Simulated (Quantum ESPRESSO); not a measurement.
## Magnetic state of BaMn2As2 from several starts

Aim: find out which collinear order of BaMn2As2 costs least.

Method: PBEsol; plane waves with GBRV 1.5 PBEsol potentials, no spin-orbit coupling, in Quantum ESPRESSO 7.5.

The experiments to compare with:

“Short- and long-range magnetic order in LaMnAsO” (2015, arxiv:1512.07085) quotes from earlier work for BaMn2As2 (literature sample): moment (ordered moment per Mn at low temperature) 3.88 ± 0.04 μB [literature value in a comparison table; exact low temperature not stated].

Most raw output is cut from this account.

### 1. Starting point

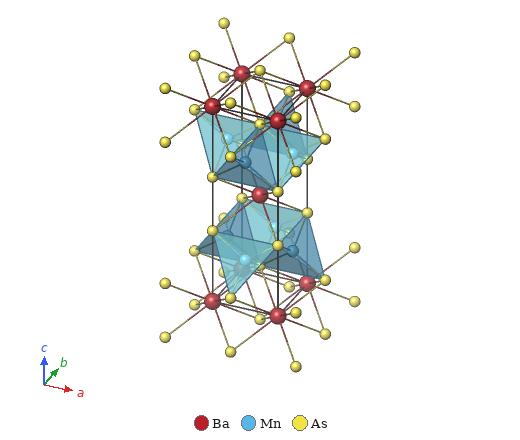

Start, viewed from a free direction; barium red, manganese blue, arsenic yellow. This picture shows the conventional cell, with its axes. Some periodic images of atoms are drawn too.

The cell comes from Materials Project 2023-11-01, a database of computed structures, and need not be the stable phase.

### 2. Run 1 (ferro ++)

The signs are those of the starting moments on the seeded atoms, the atoms that are given a moment.

Input file pw.in:

```
&CONTROL
  calculation = 'scf'
  prefix = 'pwscf'
  outdir = './tmp'
  pseudo_dir = './pseudo'
  disk_io = 'nowf'
/
&SYSTEM
  ibrav = 0
  celldm(1) = 8
  nat = 5
  ntyp = 3
  ecutwfc = 40
  ecutrho = 280
  nbnd = 38
  occupations = 'smearing'
  smearing = 'fd'
  degauss = 0.00734986
  nspin = 2
  starting_magnetization(1) = 0
  starting_magnetization(2) = 0.2333
  starting_magnetization(3) = 0
/
&ELECTRONS
  conv_thr = 1d-08
  electron_maxstep = 150
  mixing_beta = 0.3
/
ATOMIC_SPECIES
Ba    137.3270 ba_pbesol_v1.uspp.F.UPF
Mn     54.9380 mn_pbesol_v1.5.uspp.F.UPF
As     74.9216 as_pbesol_v1.uspp.F.UPF
CELL_PARAMETERS alat
  -0.5035741596993    0.5035741596993    1.5803981602362
   0.5035741596993   -0.5035741596993    1.5803981602362
   0.5035741596993    0.5035741596993   -1.5803981602362
ATOMIC_POSITIONS crystal
Ba      0.0000000000    0.0000000000    0.0000000000
Mn      0.7500000000    0.2500000000    0.5000000000
Mn      0.2500000000    0.7500000000    0.5000000000
As      0.6380767200    0.6380767200    0.0000000000
As      0.3619232800    0.3619232800    0.0000000000
K_POINTS automatic
8 8 8 0 0 0
```

Command:

```sh
OMP_NUM_THREADS=1 mpirun -n 4 pw.x -nk 4 -in pw.in > pw.out
```

Elapsed: 3.9 min, on 4 MPI ranks of Arm Neoverse V1, shared host; peak memory 1.1 GiB; 16 min of CPU time.

Spin moment in the atom's sphere by atom:

```csv
atom,spin moment in the atom's sphere (μB)
Ba1,0.05
Mn2,3.63
Mn3,3.63
As4,-0.06
As5,-0.06
```

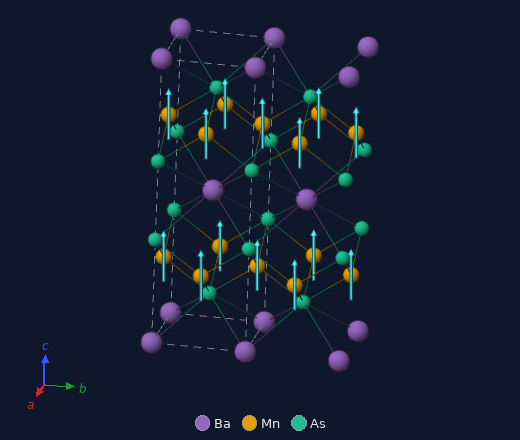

Spin moment in the atom's sphere as arrows, the longest 3.63 μB. Up and down stand for the sign. Arrows give size and sign along the axis of quantisation, drawn up and down the page. 1×2×1 conventional cells are drawn. Some periodic images of atoms are drawn too.

This step gave:

| Item | Value |
| --- | --- |
| smearing term TS | 0.1500 eV |
| magnetization | 7.85 μB |
| absolute magnetization | 8.22 μB |
| final state | ferromagnetic |

### 3. Run 2 (antiferro +−)

Edit pw.in of step 2 so:

```diff
@@ -11,6 +11,6 @@
   nat = 5
-  ntyp = 3
+  ntyp = 4
   ecutwfc = 40
   ecutrho = 280
-  nbnd = 38
+  nbnd = 34
   occupations = 'smearing'
@@ -21,3 +21,4 @@
   starting_magnetization(2) = 0.2333
-  starting_magnetization(3) = 0
+  starting_magnetization(3) = -0.2333
+  starting_magnetization(4) = 0
 /
@@ -30,3 +31,4 @@
 Ba    137.3270 ba_pbesol_v1.uspp.F.UPF
-Mn     54.9380 mn_pbesol_v1.5.uspp.F.UPF
+Mn1    54.9380 mn_pbesol_v1.5.uspp.F.UPF
+Mn2    54.9380 mn_pbesol_v1.5.uspp.F.UPF
 As     74.9216 as_pbesol_v1.uspp.F.UPF
@@ -38,4 +40,4 @@
 Ba      0.0000000000    0.0000000000    0.0000000000
-Mn      0.7500000000    0.2500000000    0.5000000000
-Mn      0.2500000000    0.7500000000    0.5000000000
+Mn1     0.7500000000    0.2500000000    0.5000000000
+Mn2     0.2500000000    0.7500000000    0.5000000000
 As      0.6380767200    0.6380767200    0.0000000000
```

The job ended after 4.2 min (4 MPI ranks; peak memory 1.1 GiB).

Spin moment in the atom's sphere by atom:

| atom | spin moment in the atom's sphere (μB) |
| --- | --- |
| Ba1 | 0.00 |
| Mn2 | 3.69 |
| Mn3 | -3.69 |
| As4 | 0.00 |
| As5 | 0.00 |

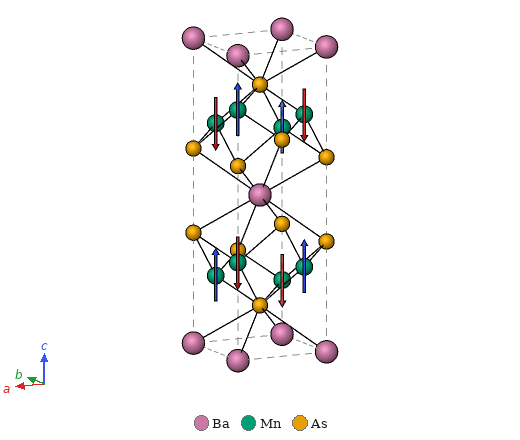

Spin moment in the atom's sphere as arrows, the longest 3.69 μB. Up and down stand for the sign. Arrows give size and sign along the axis of quantisation, drawn up and down the page. The two directions have two colours. Some periodic images of atoms are drawn too.

Read from the output:

| Quantity | Value |
| --- | --- |
| smearing term TS | 0.01864 eV |
| magnetization | 0 μB |
| absolute magnetization | 8.25 μB |
| final state | antiferromagnetic |

### 4. Start 3: antiferro q=(0,1/2,0) +−+−

The cell is doubled to 10 atoms to hold this order. The wavevector q is in fractions of the reciprocal vectors of the crystal's primitive cell, as the cells of these inputs are built from it; moments change sign between cells as cos(2π q·R).

Input file pw.in:

```
&CONTROL
  calculation = 'scf'
  prefix = 'pwscf'
  outdir = './tmp'
  pseudo_dir = './pseudo'
  disk_io = 'nowf'
/
&SYSTEM
  ibrav = 0
  celldm(1) = 8
  nat = 10
  ntyp = 4
  ecutwfc = 40
  ecutrho = 280
  nbnd = 64
  occupations = 'smearing'
  smearing = 'fd'
  degauss = 0.00734986
  nspin = 2
  starting_magnetization(1) = 0
  starting_magnetization(2) = 0.2333
  starting_magnetization(3) = -0.2333
  starting_magnetization(4) = 0
/
&ELECTRONS
  conv_thr = 2d-08
  electron_maxstep = 150
  mixing_beta = 0.3
/
ATOMIC_SPECIES
Ba    137.3270 ba_pbesol_v1.uspp.F.UPF
Mn1    54.9380 mn_pbesol_v1.5.uspp.F.UPF
Mn2    54.9380 mn_pbesol_v1.5.uspp.F.UPF
As     74.9216 as_pbesol_v1.uspp.F.UPF
CELL_PARAMETERS alat
  -0.5035741596993    0.5035741596993    1.5803981602362
   1.0071483193986   -1.0071483193986    3.1607963204723
   0.5035741596993    0.5035741596993   -1.5803981602362
ATOMIC_POSITIONS crystal
Ba      0.0000000000    0.0000000000    0.0000000000
Ba      0.0000000000    0.5000000000    0.0000000000
Mn1     0.7500000000    0.1250000000    0.5000000000
Mn2     0.7500000000    0.6250000000    0.5000000000
Mn1     0.2500000000    0.3750000000    0.5000000000
Mn2     0.2500000000    0.8750000000    0.5000000000
As      0.6380767200    0.3190383600    0.0000000000
As      0.6380767200    0.8190383600    0.0000000000
As      0.3619232800    0.1809616400    0.0000000000
As      0.3619232800    0.6809616400    0.0000000000
K_POINTS automatic
8 4 8 0 0 0
```

Elapsed: 24 min, on 4 MPI ranks; peak memory 2.6 GiB.

Spin moment in the atom's sphere by atom:

```
atom  spin moment in the atom's sphere (μB)
 Ba1                                   0.00
 Ba2                                   0.00
 Mn3                                   3.68
 Mn4                                  -3.68
 Mn5                                   3.68
 Mn6                                  -3.68
 As7                                  -0.01
 As8                                   0.01
 As9                                  -0.01
As10                                   0.01
```

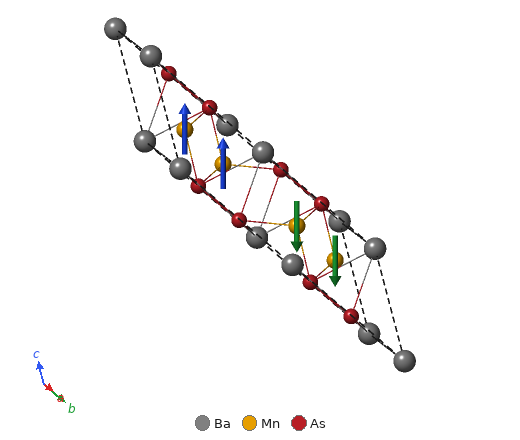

Spin moment in the atom's sphere as arrows, the longest 3.68 μB. Up and down stand for the sign. Arrows give size and sign along the axis of quantisation, drawn up and down the page. The two directions have two colours. Bonds to atoms that aren't drawn are left out. Some periodic images of atoms are drawn too.

Numbers from this step:

```yaml
smearing_term_ts: 0.1651 eV
magnetization: 0 μB
absolute_magnetization: 16.45 μB
final_state: antiferromagnetic
```

### 5. Run 4 (no spin polarisation)

Input file pw.in:

```
&CONTROL
  calculation = 'scf'
  prefix = 'pwscf'
  outdir = './tmp'
  pseudo_dir = './pseudo'
  disk_io = 'nowf'
/
&SYSTEM
  ibrav = 0
  celldm(1) = 8
  nat = 5
  ntyp = 3
  ecutwfc = 40
  ecutrho = 280
  nbnd = 34
  occupations = 'smearing'
  smearing = 'fd'
  degauss = 0.00734986
/
&ELECTRONS
  conv_thr = 1d-08
  electron_maxstep = 150
  mixing_beta = 0.3
/
ATOMIC_SPECIES
Ba    137.3270 ba_pbesol_v1.uspp.F.UPF
Mn     54.9380 mn_pbesol_v1.5.uspp.F.UPF
As     74.9216 as_pbesol_v1.uspp.F.UPF
CELL_PARAMETERS alat
  -0.5035741596993    0.5035741596993    1.5803981602362
   0.5035741596993   -0.5035741596993    1.5803981602362
   0.5035741596993    0.5035741596993   -1.5803981602362
ATOMIC_POSITIONS crystal
Ba      0.0000000000    0.0000000000    0.0000000000
Mn      0.7500000000    0.2500000000    0.5000000000
Mn      0.2500000000    0.7500000000    0.5000000000
As      0.6380767200    0.6380767200    0.0000000000
As      0.3619232800    0.3619232800    0.0000000000
K_POINTS automatic
8 8 8 0 0 0
```

Run time: 1.9 min. Hardware: 4 MPI ranks; peak memory 0.86 GiB.

Numbers from this step:

```yaml
smearing_term_ts: 0.3168 eV
final_state: non-magnetic (no spin polarisation)
```

### 6. The states side by side

An order is kept where moments of 0.15 μB or more survive with the typed signs; meshes match where a doubled cell samples the same k points as the first cell.

Orders:

| start | final state | typed order kept | energy over the lowest (meV a seeded atom) | largest site moment (μB) | net moment (μB a cell of the first run) | mesh matched | CPU time (s) |
| --- | --- | --- | --- | --- | --- | --- | --- |
| ferro ++ | ferromagnetic | yes | 349.1 | 3.626 | 7.85 | yes | 942.4 |
| antiferro +- | antiferromagnetic | yes | 0 | 3.693 | 0 | yes | 1009 |
| antiferro q=(0,1/2,0) +-+- | antiferromagnetic | yes | 162.2 | 3.677 | 0 | yes | 5646 |
| no spin polarisation | non-magnetic | - | 1178 | 0 | 0 | yes | 451.9 |

### 7. Energy mapping

E = −Σ J e·e over ordered pairs of unit vectors, so each pair counts twice. As many shells are taken as there are differences of energy, so the couplings are solved for and no residual tests the model; further shells are folded in, and shells whose pairs keep their relative signs in all orders cancel and are not probed. Couplings from the energies:

| pair | distance (Å) | neighbours an atom | J (meV) |
| --- | --- | --- | --- |
| Mn-Mn | 3.015 | 4 | -43.64 |
| Mn-Mn | 4.264 | 4 | -3.099 |

### 8. Outcome

```json
{
 "lowest state found": "antiferromagnetic (from antiferro +-)",
 "largest site moment": "3.69 μB",
 "next state with moments": "antiferromagnetic, 162 meV a seeded atom higher",
 "state without moments": "1178 meV a seeded atom higher",
 "J of the weightiest shell (Mn-Mn, 3.02 Å; E = −Σ J e·e, ordered pairs)": "-43.6 meV"
}
```

The largest moment changes by 1.8 % between the kept orders, as for well localised moments. Only these 4 starts were compared; other wavevectors, canted and longer-period orders were not. A computed site moment is spin alone and hangs on the region that is counted: the program's spheres do not touch and miss the tail of the moment. Measured moments hold any orbital part as well, and belong to the order of the sample, which need not be the order of this run. Energies are free energies at an electronic temperature of 1160 K, which lowers moments and differences where the moments are itinerant.

Comparison with the measured values:

| quantity | measured | in the sphere |
| --- | --- | --- |
| moment (Mn) (μB) | 3.88 | 3.69 (-4.8 %) |

Measured values from arxiv:1512.07085 (2015).

Verdict: The moment is off by -4.8 %. No cell relaxation is part of this session.

[Logs and program files are shortened in this print: banners, set-up blocks, solver, clock and traceback lines can be left out without a mark of their own.]

[Logs are printed without paths, hosts, clocks, repeated set-up lines and the standing remarks that a program may print on its own settings, such as how far it seeks lower states.]

[Hosts, paths, dates, database ids (printed as entryN), source tags and the programs' standing remarks are cut or masked in the printed files.]

[Where a cell is said to come from a database of computed structures, the database is the Materials Project.]
